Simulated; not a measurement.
# Run report: TiNi, single-point calculation

The run: single-point calculation of TiNi (Pm-3m, 2 atoms in the cell). Method and program: DFT PBE, scalar-relativistic, plane waves, PAW, spin-polarised.

The structure derives from an entry of the Crystallography Open Database. Figures and captions count atoms from 1; the log counts them from 0 in places.

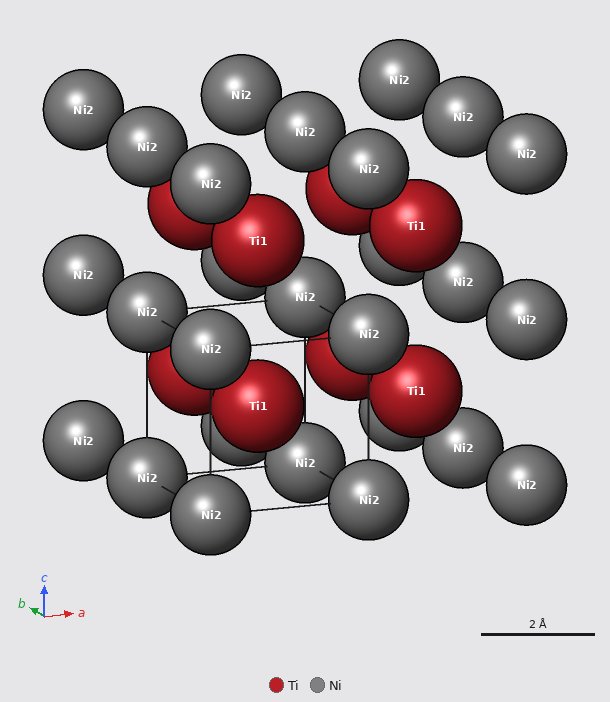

The input geometry (spheres-only view of the cell of the calculation, repeated 2 × 2 × 2, seen slightly off an axis; atoms are numbered from 1 in the order of the input). An atom can appear more than once, as a periodic image.

Input:
```yaml
crystal:
  lattice:
    - [3.0149989595, 0.0, 0.0]
    - [0.0, 3.0149989595, 0.0]
    - [0.0, 0.0, 3.0149989595]
  atoms:
    - { symbol: Ti, position: [0.5, 0.5, 0.5] }
    - { symbol: Ni, position: [0.0, 0.0, 0.0], spin: 0.8 }
basis:
  ecutwfc: 420
  ecutrho_ratio: 4
kpoints:
  mp_grid: { grid: [12, 12, 12] }
hamiltonian:
  xc: pbe
scf:
  occupations: { method: gaussian, width: 0.05 }
output:
  forces: true
  stress: true
  eigenvalues: true
  populations: true
magnetization:
  spin_polarized: true
```

Run as:
```bash
dft run input.yaml --threads 4 --pin off --max-ram 9216MiB --backend cpu --events-out ev --progress --plain --runs-dir out
```

Output:
```
Engine: dft, aarch64-unknown-linux-gnu
Pseudopotentials: kind: paw
Pseudopotential: Ti, paw, valence charge 12, recommended cutoff 420 eV (normal), Ti.paw
Pseudopotential: Ni, paw, valence charge 18, recommended cutoff 420 eV (normal), Ni.paw
Functional definition: PBE
  parameter kappa = 0.804
  parameter beta = 0.06672455060314922
  exchange = pbe_x(kappa = kappa, mu = beta*pi^2/3)
  correlation = pbe_c(beta = beta)
Crystal: 2 atoms, lattice volume = 27.407 Å³
Basis set: ecut = 420 eV, 515 PW (Γ), exchange–correlation on 48×48×48 points (8 copies of the dense FFT grid, shifted against one another)
Bands: 20, of which v1, the nominal top of the filled ones, is band 15 counted from 1 (14 counted from 0)
Symmetry: 48 space group operations
Space group: Pm-3m (ITA 221), of the structure as read, at distance tolerance 3.0e-5 Å
Magnetic group: BNS 221.92 (UNI 1594), of the structure as read, at distance tolerance 3.0e-5 Å
k-points: 84 of 1728
Non-local potential: Ti, projectors of the file, l = 0: 3, l = 1: 2, l = 2: 3, l = 3: 1
Non-local potential: Ni, projectors of the file, l = 0: 3, l = 1: 2, l = 2: 3, l = 3: 1
PAW form: soft (Blöchl's): semilocal exchange-correlation on the pseudo side does not see the compensation charge
PAW one-centre angular grid: Ti, 590 points (default); XC on 64 Gauss nodes
PAW one-centre angular grid: Ni, 590 points (default); XC on 64 Gauss nodes
Initial density: superposition of atomic densities (chi_scale 0.1, normalization cell)
Starting moments: Σ|m| = 0.8 μB on 1 of 2 sites
Initial wavefunctions: pseudopotential atomic-orbital guess
Functional: x = pbe(κ = 0.804, μ = 0.2195149727645171), c = pbe(β = 0.06672455060314922)
SCF iter   1: F=—  HF=-8339.550531 eV  |F-HF|=—  |Δ(HF+E_count)|=         —  Δρ=6.72e-2 (↑6.72e-2 ↓4.25e-2)  dr2=1.32e0  dr2_m=4.99e-1  M=0.308 μB ∫|m|=0.311 μB  β_m=0.30  ethr=3.10e-3  ⟨swp⟩=3.3  Hψ=12517  notcnv=0
Mixer restart at iter 1: flushing history
preconditioner: auto → none  [metal: Δε(μ)=0.004 eV  Ē_g=4.918 eV  σ=0.050 eV  W_gap=0.04  n_scr=6 (ndim 8)  ℏωp=26.5 eV  f_vac=0.000  D(μ)=2.09/eV (n_scr^D=26)  sad-step TF]
SCF iter   2: F=—  HF=-8339.363793 eV  |F-HF|=—  |Δ(HF+E_count)|=   1.87e-1  Δρ=5.37e-2 (↑3.30e-2 ↓5.37e-2)  dr2=9.44e-1  dr2_m=3.46e-1  M=0.267 μB ∫|m|=0.267 μB  β_m=0.59  ethr=3.10e-3  ⟨swp⟩=2.0  Hψ=5434  notcnv=0  defer=76
SCF iter   3: F=—  HF=-8340.547376 eV  |F-HF|=—  |Δ(HF+E_count)|=    1.18e0  Δρ=7.41e-2 (↑7.41e-2 ↓3.85e-2)  dr2=3.41e0  dr2_m=1.29e-1  M=0.176 μB ∫|m|=0.187 μB  β_m=0.38  ethr=3.10e-3  ⟨swp⟩=3.3  Hψ=6895  notcnv=0  defer=77  recentre
SCF iter   4: F=—  HF=-8339.926182 eV  |F-HF|=—  |Δ(HF+E_count)|=   6.21e-1  Δρ=2.48e-2 (↑1.64e-2 ↓2.48e-2)  dr2=1.30e-1  dr2_m=9.12e-2  M=0.182 μB ∫|m|=0.184 μB  β_m=0.48  ethr=3.10e-3  ⟨swp⟩=3.1  Hψ=7221  notcnv=0  defer=71
SCF iter   5: F=—  HF=-8340.105044 eV  |F-HF|=—  |Δ(HF+E_count)|=   1.79e-1  Δρ=3.18e-3 (↑1.85e-3 ↓3.18e-3)  dr2=4.08e-3  dr2_m=4.96e-4  M=0.107 μB ∫|m|=0.108 μB  β_m=0.64  ethr=4.34e-4  ⟨swp⟩=2.7  Hψ=5965  notcnv=0  defer=70
SCF iter   6: F=—  HF=-8340.103744 eV  |F-HF|=—  |Δ(HF+E_count)|=   1.30e-3  Δρ=1.18e-3 (↑1.18e-3 ↓5.23e-4)  dr2=1.68e-4  dr2_m=1.48e-4  M=0.102 μB ∫|m|=0.103 μB  β_m=0.82  ethr=1.36e-5  ⟨swp⟩=2.4  Hψ=6208  notcnv=0  defer=82
SCF iter   7: F=—  HF=-8340.103976 eV  |F-HF|=—  |Δ(HF+E_count)|=   2.32e-4  Δρ=1.73e-3 (↑1.73e-3 ↓1.54e-3)  dr2=2.42e-3  dr2_m=4.86e-6  M=0.099 μB ∫|m|=0.099 μB  β_m=0.82  ethr=5.59e-7  ⟨swp⟩=2.0  Hψ=5335  notcnv=0  defer=69
SCF iter   8: F=—  HF=-8340.104066 eV  |F-HF|=—  |Δ(HF+E_count)|=   9.03e-5  Δρ=5.09e-4 (↑4.44e-4 ↓5.09e-4)  dr2=2.60e-4  dr2_m=9.18e-7  M=0.099 μB ∫|m|=0.099 μB  β_m=0.91  ethr=5.59e-7  ⟨swp⟩=2.0  Hψ=5681  notcnv=0  defer=69
SCF iter   9: F=—  HF=-8340.104113 eV  |F-HF|=—  |Δ(HF+E_count)|=   4.70e-5  Δρ=5.04e-5 (↑5.04e-5 ↓3.54e-5)  dr2=1.20e-6  dr2_m=2.32e-7  M=0.100 μB ∫|m|=0.100 μB  β_m=0.96  ethr=5.59e-7  ⟨swp⟩=2.0  Hψ=4531  notcnv=0  defer=81
SCF iter  10: F=—  HF=-8340.104114 eV  |F-HF|=—  |Δ(HF+E_count)|=   4.42e-7  Δρ=3.62e-5 (↑3.25e-5 ↓3.62e-5)  dr2=7.80e-9  dr2_m=2.95e-7  M=0.101 μB ∫|m|=0.101 μB  β_m=0.98  ethr=3.99e-9  ⟨swp⟩=2.1  Hψ=4947  notcnv=0  defer=82
SCF iter  11: F=—  HF=-8340.104114 eV  |F-HF|=—  |Δ(HF+E_count)|=   4.12e-7  Δρ=4.66e-5 (↑4.66e-5 ↓3.00e-5)  dr2=3.31e-7  dr2_m=2.84e-7  M=0.103 μB ∫|m|=0.103 μB  β_m=0.98  ethr=2.60e-11  ⟨swp⟩=2.9  Hψ=6385  notcnv=0  defer=82
SCF iter  12: F=—  HF=-8340.104116 eV  |F-HF|=—  |Δ(HF+E_count)|=   2.39e-6  Δρ=4.16e-5 (↑3.20e-5 ↓4.16e-5)  dr2=7.42e-7  dr2_m=7.27e-8  M=0.116 μB ∫|m|=0.117 μB  β_m=0.99  ethr=2.60e-11  ⟨swp⟩=3.3  Hψ=8241  notcnv=0  defer=82
SCF iter  13: F=—  HF=-8340.104116 eV  |F-HF|=—  |Δ(HF+E_count)|=   1.40e-7  Δρ=2.10e-5 (↑1.69e-5 ↓2.10e-5)  dr2=2.86e-7  dr2_m=8.24e-9  M=0.122 μB ∫|m|=0.122 μB  β_m=0.99  ethr=2.60e-11  ⟨swp⟩=3.1  Hψ=7079  notcnv=0  defer=82
SCF iter  14: F=—  HF=-8340.104116 eV  |F-HF|=—  |Δ(HF+E_count)|=   4.27e-9  Δρ=5.43e-6 (↑1.94e-6 ↓5.43e-6)  dr2=7.30e-9  dr2_m=1.32e-9  M=0.121 μB ∫|m|=0.122 μB  β_m=0.96  ethr=2.60e-11  ⟨swp⟩=2.1  Hψ=5939  notcnv=0  defer=82
SCF iter  15: F=—  HF=-8340.104116 eV  |F-HF|=—  |Δ(HF+E_count)|=  9.66e-10  Δρ=1.46e-6 (↑1.01e-6 ↓1.46e-6)  dr2=6.15e-10  dr2_m=1.24e-10  M=0.122 μB ∫|m|=0.122 μB  β_m=0.87  ethr=2.43e-11  ⟨swp⟩=2.0  Hψ=5571  notcnv=0  defer=82
SCF iter  16: F=-8340.104116 eV  HF=-8340.104116 eV  |F-HF|=5.13e-10  |Δ(HF+E_count)|=   1.00e-9  Δρ=7.50e-7 (↑6.57e-7 ↓7.50e-7)  dr2=5.61e-10  dr2_m=2.82e-12  M=0.122 μB ∫|m|=0.122 μB  ethr=2.05e-12  ⟨swp⟩=3.3  Hψ=10937  notcnv=0
SCF 1 converged in 16 iterations: F = -8340.104116 eV  dr2 = 5.61e-10
  greatest PAW one-centre occupation: 1.000 electrons in one spin orbital (limit 2), on the Ni atom at site 1 (counted from 0), in its partial waves of l = 1
Starting moments: Σ|m| = 4 μB on 2 of 2 sites
SCF iter   1: F=—  HF=-8339.946907 eV  |F-HF|=—  |Δ(HF+E_count)|=         —  Δρ=2.03e-1 (↑1.46e-1 ↓2.03e-1)  dr2=7.58e0  dr2_m=6.37e0  M=1.012 μB ∫|m|=1.012 μB  β_m=0.30  ethr=3.10e-3  ⟨swp⟩=3.3  Hψ=12347  notcnv=0
preconditioner: auto → none  [metal: Δε(μ)=0.011 eV  Ē_g=6.046 eV  σ=0.050 eV  W_gap=0.13  n_scr=6 (ndim 8)  ℏωp=26.5 eV  f_vac=0.000  D(μ)=3.54/eV (n_scr^D=56)  sad-step TF]
SCF iter   2: F=—  HF=-8339.912058 eV  |F-HF|=—  |Δ(HF+E_count)|=   3.48e-2  Δρ=1.21e-1 (↑1.21e-1 ↓5.92e-2)  dr2=2.48e0  dr2_m=1.29e0  M=1.639 μB ∫|m|=1.641 μB  β_m=0.30  ethr=3.10e-3  ⟨swp⟩=3.4  Hψ=7716  notcnv=0  defer=76
SCF iter   3: F=—  HF=-8339.817544 eV  |F-HF|=—  |Δ(HF+E_count)|=   9.45e-2  Δρ=1.01e-1 (↑6.67e-2 ↓1.01e-1)  dr2=8.63e-1  dr2_m=1.65e0  M=1.176 μB ∫|m|=1.176 μB  β_m=0.30  ethr=3.10e-3  ⟨swp⟩=2.1  Hψ=6406  notcnv=0  defer=71
SCF iter   4: F=—  HF=-8339.879585 eV  |F-HF|=—  |Δ(HF+E_count)|=   6.20e-2  Δρ=4.96e-2 (↑4.96e-2 ↓4.91e-2)  dr2=1.54e-2  dr2_m=6.03e-1  M=1.308 μB ∫|m|=1.310 μB  β_m=0.30  ethr=2.88e-3  ⟨swp⟩=2.0  Hψ=4749  notcnv=0  defer=71
SCF iter   5: F=—  HF=-8339.952132 eV  |F-HF|=—  |Δ(HF+E_count)|=   7.25e-2  Δρ=6.09e-2 (↑4.69e-2 ↓6.09e-2)  dr2=2.04e-1  dr2_m=6.97e-1  M=0.964 μB ∫|m|=0.967 μB  β_m=0.30  ethr=5.14e-5  ⟨swp⟩=2.6  Hψ=6867  notcnv=0  defer=73
SCF iter   6: F=—  HF=-8339.990464 eV  |F-HF|=—  |Δ(HF+E_count)|=   3.83e-2  Δρ=3.88e-2 (↑3.88e-2 ↓3.55e-2)  dr2=5.80e-3  dr2_m=3.45e-1  M=0.950 μB ∫|m|=0.955 μB  β_m=0.30  ethr=5.14e-5  ⟨swp⟩=2.1  Hψ=5648  notcnv=0  defer=74
SCF iter   7: F=—  HF=-8340.022146 eV  |F-HF|=—  |Δ(HF+E_count)|=   3.17e-2  Δρ=3.44e-2 (↑3.28e-2 ↓3.44e-2)  dr2=5.08e-3  dr2_m=2.83e-1  M=0.815 μB ∫|m|=0.820 μB  β_m=0.30  ethr=1.93e-5  ⟨swp⟩=1.6  Hψ=4354  notcnv=0  defer=73
SCF iter   8: F=—  HF=-8340.046076 eV  |F-HF|=—  |Δ(HF+E_count)|=   2.39e-2  Δρ=2.96e-2 (↑2.75e-2 ↓2.96e-2)  dr2=8.79e-3  dr2_m=2.03e-1  M=0.726 μB ∫|m|=0.731 μB  β_m=0.30  ethr=1.69e-5  ⟨swp⟩=1.6  Hψ=3603  notcnv=0  defer=72
SCF iter   9: F=—  HF=-8340.066228 eV  |F-HF|=—  |Δ(HF+E_count)|=   2.02e-2  Δρ=2.76e-2 (↑2.27e-2 ↓2.76e-2)  dr2=4.19e-2  dr2_m=1.52e-1  M=0.646 μB ∫|m|=0.651 μB  β_m=0.30  ethr=1.69e-5  ⟨swp⟩=2.0  Hψ=4669  notcnv=0  defer=72
SCF iter  10: F=—  HF=-8340.076860 eV  |F-HF|=—  |Δ(HF+E_count)|=   1.06e-2  Δρ=2.22e-2 (↑1.88e-2 ↓2.22e-2)  dr2=2.52e-2  dr2_m=1.01e-1  M=0.595 μB ∫|m|=0.600 μB  β_m=0.30  ethr=1.69e-5  ⟨swp⟩=1.5  Hψ=4016  notcnv=0  defer=69
Mixer restart at iter 10: flushing history
spin-set hold released at iteration 10 (site moments contracting): the magnetisation degrees of freedom join the quasi-Newton model from the next iteration; the mixer history was flushed
SCF iter  11: F=—  HF=-8340.097965 eV  |F-HF|=—  |Δ(HF+E_count)|=   2.11e-2  Δρ=2.73e-2 (↑2.73e-2 ↓1.20e-2)  dr2=2.33e-1  dr2_m=4.92e-2  M=0.582 μB ∫|m|=0.586 μB  β_m=0.34  ethr=1.69e-5  ⟨swp⟩=2.2  Hψ=6321  notcnv=0  defer=70
SCF iter  12: F=—  HF=-8340.193245 eV  |F-HF|=—  |Δ(HF+E_count)|=   9.53e-2  Δρ=5.19e-2 (↑2.62e-2 ↓5.19e-2)  dr2=1.32e0  dr2_m=7.53e-2  M=0.501 μB ∫|m|=0.503 μB  β_m=0.04  ethr=1.69e-5  ⟨swp⟩=2.7  Hψ=8034  notcnv=0  defer=72  recentre
SCF iter  13: F=—  HF=-8340.087655 eV  |F-HF|=—  |Δ(HF+E_count)|=   1.06e-1  Δρ=1.50e-2 (↑1.36e-2 ↓1.50e-2)  dr2=2.60e-3  dr2_m=5.06e-2  M=0.528 μB ∫|m|=0.532 μB  β_m=0.05  ethr=1.69e-5  ⟨swp⟩=2.7  Hψ=7581  notcnv=0  defer=68
SCF iter  14: F=—  HF=-8340.096252 eV  |F-HF|=—  |Δ(HF+E_count)|=   8.60e-3  Δρ=1.26e-2 (↑7.02e-3 ↓1.26e-2)  dr2=6.34e-3  dr2_m=2.38e-2  M=0.468 μB ∫|m|=0.472 μB  β_m=0.18  ethr=8.65e-6  ⟨swp⟩=2.7  Hψ=6861  notcnv=0  defer=66
SCF iter  15: F=—  HF=-8340.104071 eV  |F-HF|=—  |Δ(HF+E_count)|=   7.82e-3  Δρ=4.52e-3 (↑4.52e-3 ↓3.58e-3)  dr2=1.74e-2  dr2_m=3.77e-4  M=0.316 μB ∫|m|=0.318 μB  β_m=0.59  ethr=8.65e-6  ⟨swp⟩=2.0  Hψ=5650  notcnv=0  defer=66
SCF iter  16: F=—  HF=-8340.103638 eV  |F-HF|=—  |Δ(HF+E_count)|=   4.32e-4  Δρ=1.92e-3 (↑1.92e-3 ↓1.72e-3)  dr2=2.75e-3  dr2_m=9.21e-5  M=0.281 μB ∫|m|=0.282 μB  β_m=0.74  ethr=8.65e-6  ⟨swp⟩=2.0  Hψ=5370  notcnv=0  defer=66
SCF iter  17: F=—  HF=-8340.103685 eV  |F-HF|=—  |Δ(HF+E_count)|=   4.62e-5  Δρ=8.61e-4 (↑6.34e-4 ↓8.61e-4)  dr2=8.89e-5  dr2_m=1.07e-4  M=0.274 μB ∫|m|=0.274 μB  β_m=0.87  ethr=8.65e-6  ⟨swp⟩=1.0  Hψ=3299  notcnv=0  defer=66
SCF iter  18: F=—  HF=-8340.103932 eV  |F-HF|=—  |Δ(HF+E_count)|=   2.47e-4  Δρ=6.53e-4 (↑6.53e-4 ↓4.59e-4)  dr2=7.72e-5  dr2_m=5.63e-5  M=0.236 μB ∫|m|=0.236 μB  β_m=0.94  ethr=2.96e-7  ⟨swp⟩=2.1  Hψ=5126  notcnv=0  defer=66
SCF iter  19: F=—  HF=-8340.104059 eV  |F-HF|=—  |Δ(HF+E_count)|=   1.28e-4  Δρ=3.15e-4 (↑3.15e-4 ↓3.13e-4)  dr2=5.17e-5  dr2_m=1.35e-5  M=0.193 μB ∫|m|=0.193 μB  β_m=0.97  ethr=2.57e-7  ⟨swp⟩=2.2  Hψ=4996  notcnv=0  defer=66
SCF iter  20: F=—  HF=-8340.104105 eV  |F-HF|=—  |Δ(HF+E_count)|=   4.53e-5  Δρ=1.39e-4 (↑1.39e-4 ↓1.30e-4)  dr2=1.19e-5  dr2_m=2.14e-6  M=0.157 μB ∫|m|=0.158 μB  β_m=0.98  ethr=1.72e-7  ⟨swp⟩=2.0  Hψ=4468  notcnv=0  defer=66
SCF iter  21: F=—  HF=-8340.104116 eV  |F-HF|=—  |Δ(HF+E_count)|=   1.10e-5  Δρ=3.56e-5 (↑3.56e-5 ↓2.96e-5)  dr2=6.67e-7  dr2_m=1.03e-7  M=0.131 μB ∫|m|=0.131 μB  β_m=0.99  ethr=3.96e-8  ⟨swp⟩=2.1  Hψ=5236  notcnv=0  defer=66
iter 22 did not close the SCF: its close was put off for a magnetic moment that had not settled (scf_convergence_deferred on its scf_iter line)
SCF iter  22: F=-8340.104116 eV  HF=-8340.104116 eV  |F-HF|=2.60e-8  |Δ(HF+E_count)|=   6.95e-7  Δρ=1.12e-5 (↑1.12e-5 ↓7.39e-6)  dr2=3.94e-8  dr2_m=1.28e-8  M=0.125 μB ∫|m|=0.125 μB  β_m=0.99  ethr=3.33e-10  ⟨swp⟩=1.7  Hψ=9695  notcnv=0
SCF iter  23: F=—  HF=-8340.104116 eV  |F-HF|=—  |Δ(HF+E_count)|=   2.99e-8  Δρ=1.50e-5 (↑1.36e-5 ↓1.50e-5)  dr2=1.22e-7  dr2_m=6.48e-9  M=0.124 μB ∫|m|=0.125 μB  β_m=0.78  ethr=1.31e-10  ⟨swp⟩=2.0  Hψ=5838  notcnv=0  defer=69  recentre
iter 24 did not close the SCF: its close was put off for a magnetic moment that had not settled (scf_convergence_deferred on its scf_iter line)
SCF iter  24: F=-8340.104116 eV  HF=-8340.104116 eV  |F-HF|=1.54e-9  |Δ(HF+E_count)|=   3.47e-8  Δρ=2.93e-6 (↑2.93e-6 ↓2.24e-6)  dr2=2.75e-9  dr2_m=1.16e-9  M=0.122 μB ∫|m|=0.123 μB  β_m=0.89  ethr=1.31e-10  ⟨swp⟩=1.0  Hψ=9551  notcnv=0
iter 25 did not close the SCF: its close was put off for a magnetic moment that had not settled (scf_convergence_deferred on its scf_iter line)
SCF iter  25: F=-8340.104116 eV  HF=-8340.104116 eV  |F-HF|=3.27e-11  |Δ(HF+E_count)|=   3.81e-9  Δρ=5.80e-7 (↑5.60e-7 ↓5.80e-7)  dr2=5.88e-11  dr2_m=7.02e-11  M=0.122 μB ∫|m|=0.122 μB  β_m=0.94  ethr=9.16e-12  ⟨swp⟩=1.0  Hψ=9467  notcnv=0
SCF iter  26: F=-8340.104116 eV  HF=-8340.104116 eV  |F-HF|=4.18e-11  |Δ(HF+E_count)|=  1.82e-11  Δρ=2.85e-7 (↑2.85e-7 ↓1.61e-7)  dr2=5.23e-11  dr2_m=3.69e-12  M=0.122 μB ∫|m|=0.122 μB  ethr=1.00e-12  ⟨swp⟩=1.0  Hψ=7887  notcnv=0
SCF 2 converged in 26 iterations: F = -8340.104116 eV  dr2 = 5.23e-11
SCF converged after 16 iterations
Magnetization: 0.1219 μB (15.0609 up, 14.9391 down)
Absolute magnetization: 0.1221 μB (∫|ρ↑−ρ↓|, with the PAW one-centre terms)
Spin contamination: 0.0005 ħ² per cell (⟨S²⟩ above its minimum at these occupations)
Per-site moments (μB) at R_I (Å): [(0.06391616882446058, 1.0770645976656432), (0.037279386694750984, 1.0770645976656432)]
Free energy (F): -8340.104116 eV
Harris-Foulkes:  -8340.104116 eV  (|F-HF|=5.13e-10)
Internal energy: -8340.099269 eV  (E = F + TS)
E sigma→0 (E₀):  -8340.101693 eV
Entropy (-TS):   -0.004847 eV (-2.424 meV/atom)
Fermi energy:    15.984936 eV
--- Per-component energies (eV) ---
  E_band       = -460.685725
  E_kinetic    = 555.265119
  E_local      = -4627.709293  (includes V_loc(G=0)·N_el)
  E_nonlocal   = 640.975311
  E_hartree    = 1948.605796
  E_xc         = -182.952037
  E_vxc        = -232.190666  (∫ρ·V_xc dr)
  E_paw        = -2676.073639  (= ΣΔE_a)
  E_vpaw       = -694.239701  (= ΣTr[D̂ρ^β])
  E_aug_tail   = 0.000619  (compensation charges beyond the density's cutoff)
  E_ewald      = -3998.211145
  E_smearing   = -0.004847  (= −TS)
  E_closure    = -0.000000  (closes the sum)
  Σ components = -8340.104116   (vs F -8340.104116, Δ=0.00e0)
--- Forces (eV/Å), atoms counted from 1 ---
  atom   1  Ti     0.00000000    -0.00000000    -0.00000000
  atom   2  Ni    -0.00000000     0.00000000     0.00000000
  max |Σ_I F_I| component: 2.61e-29 eV/Å
--- Stress (GPa, compression-positive) ---
       -0.724880       0.000000       0.000000
        0.000000      -0.724880       0.000000
        0.000000       0.000000      -0.724880
  P = ⅓ Tr σ = -0.7249 GPa (-7.249 kbar)
--- Band table (eV; the first three rows and the last of 168) ---
  k-point 0 ↑: bands = ["-87.5429", "-47.9273", "-47.9273", "-47.9273", "-41.2386", "-17.3554", "-17.3554", "-17.3554", "8.2160", "12.1733", "12.1733", "14.0286", "14.0286", "14.0286", "16.3732", "16.3732", "18.4606", "18.4606", "18.4606", "24.4407"]
  k-point 1 ↑: bands = ["-87.5428", "-47.9283", "-47.9273", "-47.9273", "-41.2367", "-17.3739", "-17.3540", "-17.3540", "8.3492", "12.2263", "12.2268", "14.0193", "14.0193", "14.0470", "16.3184", "16.3945", "18.2869", "18.2869", "18.4389", "23.7750"]
  k-point 2 ↑: bands = ["-87.5427", "-47.9307", "-47.9271", "-47.9271", "-41.2313", "-17.4242", "-17.3503", "-17.3503", "8.7398", "12.3655", "12.3819", "13.9953", "13.9953", "14.0983", "16.1591", "16.4289", "17.8667", "17.8667", "18.3784", "22.3863"]
  k-point 83 ↓: bands = ["-87.4987", "-47.8964", "-47.8964", "-47.8964", "-41.0951", "-17.4943", "-17.4943", "-17.4943", "13.2292", "13.2292", "13.2292", "13.8983", "13.8983", "13.8983", "14.7776", "14.7776", "19.0516", "19.0516", "21.9477", "23.7916"]
--- Löwdin populations: 2 sites ---
  site symbol       q [e]    m [muB]
     0     Ti     11.8461     0.0884
     1     Ni     17.7857     0.0313
  spilling = 0.012275 (of n_electrons = 30.000000)
```

File populations.tsv:
```
# site	symbol	l	j	q_up	q_dn
# orbitals = lowdin
# n_electrons = 30.000000
# spilling = 0.012275
0	Ti	0_3S	-	0.969896	0.969874
0	Ti	0_4S	-	0.479248	0.475610
0	Ti	1_3P	-	2.996830	2.996733
0	Ti	2_3D	-	1.521278	1.436586
1	Ni	0_3S	-	0.995958	0.995950
1	Ni	0_4S	-	0.479104	0.477488
1	Ni	1_3P	-	2.997690	2.997592
1	Ni	2_3D	-	4.435769	4.406142
```

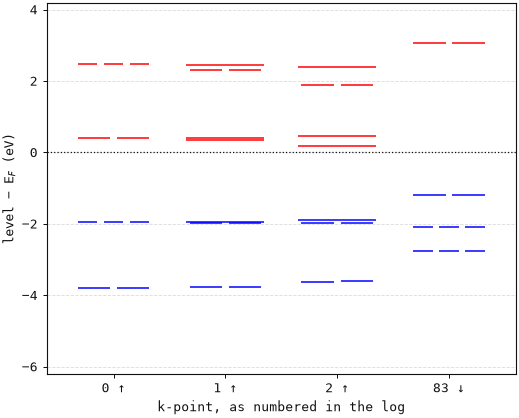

Kohn–Sham levels near the Fermi level (dotted) at the few k-points that the log prints; levels within 0.02 eV of each other stand side by side. The system is metallic on the full mesh.

Key numbers:

- outcome: converged
- space group (tolerance 0.01 Å): Pm-3m (221)
- electrons treated: 30
- free energy: −8340.1041 eV
- Fermi energy: 15.985 eV
- gap on the k-point mesh: none (metallic)
- net moment of the cell: 0.12 μB
- integrated absolute moment: 0.12 μB
- pressure: −0.72 GPa
- largest force (length of the vector): under 0.001 eV/Å
- hardware: 4 threads of Arm Neoverse V2, 112 GiB of memory available, shared host
- wall time: 6.3 s (CPU time 23 s)
- peak memory: 0.42 GiB
